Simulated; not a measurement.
## LiH$_{2}$O (charge +1): single-point calculation

The run: single-point calculation of LiH$_{2}$O, charge +1, SMILES [Li][OH2+]. Method and program: RKS PBE0-D4/def2-TZVPP.

The geometry is a minimum found at another level. The geometry comes from this level: PBE0-D4/def2-TZVP.

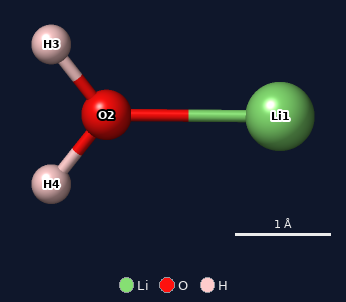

Figure 1. The structure (ball-and-stick view, seen at a tilt; atoms are numbered from 1 in the order of the input). Sticks mark near contacts. Bond lengths as drawn: H–O 0.96 Å and Li–O 1.83 Å.

### Input
```yaml
crystal:
  periodic: [false, false, false]
  atoms:
    - {symbol: Li, position_ang: [-1.214373, 0.977526, -0.574248]}
    - {symbol: O, position_ang: [0.121104, -0.097371, 0.057130]}
    - {symbol: H, position_ang: [0.818400, 0.144018, 0.678204]}
    - {symbol: H, position_ang: [0.274860, -1.024173, -0.161086]}
basis:
  gaussian: {orbitals: def2-TZVPP}
total_charge: 1
hamiltonian: {xc: pbe0, dispersion: d4}
output: {orbitals: {seedname: orbitals}}
```

Machine: 2 threads of Arm Neoverse V1, 23 GiB of memory available, shared host.

Command:
```bash
dft run in.yaml --threads 2 --pin off --events-out ev --progress --plain --max-ram 4352MiB
```

### Log
```
Functional definition: PBE0
  name "PBE0"
  cite "Adamo & Barone, J. Chem. Phys. 110, 6158 (1999) doi:10.1063/1.478522"
  cite "Perdew, Burke & Ernzerhof, Phys. Rev. Lett. 77, 3865 (1996) doi:10.1103/PhysRevLett.77.3865"
  parent pbe
  parameter a = 0.25
  parameter kappa = 0.804
  parameter beta = 0.06672455060314922
  exchange = (1 - a)*pbe_x(kappa = kappa, mu = beta*pi^2/3) + a*exact_x
  correlation = pbe_c(beta = beta)
414 factors; their error is unknown
mean field evaluation 1: about -2260.2576 eV, gradient 1.1e2 eV
mean field evaluation 2: about -2232.4082 eV, gradient 1.5e2 eV
mean field evaluation 4: about -2277.6125 eV, gradient 6.5e-1 eV
mean field evaluation 8: about -2277.6196 eV, gradient 1.7e-1 eV
mean field -2277.61965950 eV, -83.7009786607 hartree, gradient 6.1e-6 eV, S^2 0.000000; 0 other end points of the search recorded, 0 dependent functions left out
reference -2277.61968659 eV, -83.7009796561 hartree; 6, 6 occupied and 72, 72 virtual orbitals, 414 factors
Total energy: -2277.63145225 eV, -83.7014120361 hartree
```

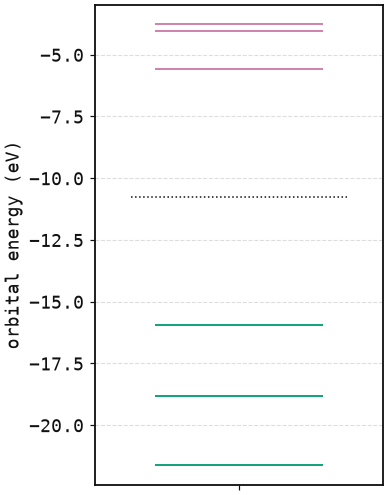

Figure 2. Orbital energies near the frontier; the dotted line parts filled from empty levels, and levels within 0.02 eV of each other stand side by side. Highest filled −15.93 eV, lowest empty −5.57 eV, 10.36 eV apart.

### Key numbers

| quantity | value |
| --- | --- |
| outcome | converged |
| total energy | −2277.6315 eV |
| mean-field energy | −2277.6197 eV |
| dispersion energy | −0.0118 eV |
| SCF solution under orbital rotations | stable |
| HOMO | −15.93 eV |
| LUMO | −5.57 eV |
| wall time | 0.6 s (CPU time 0.97 s) |
| peak memory | 0.09 GiB |
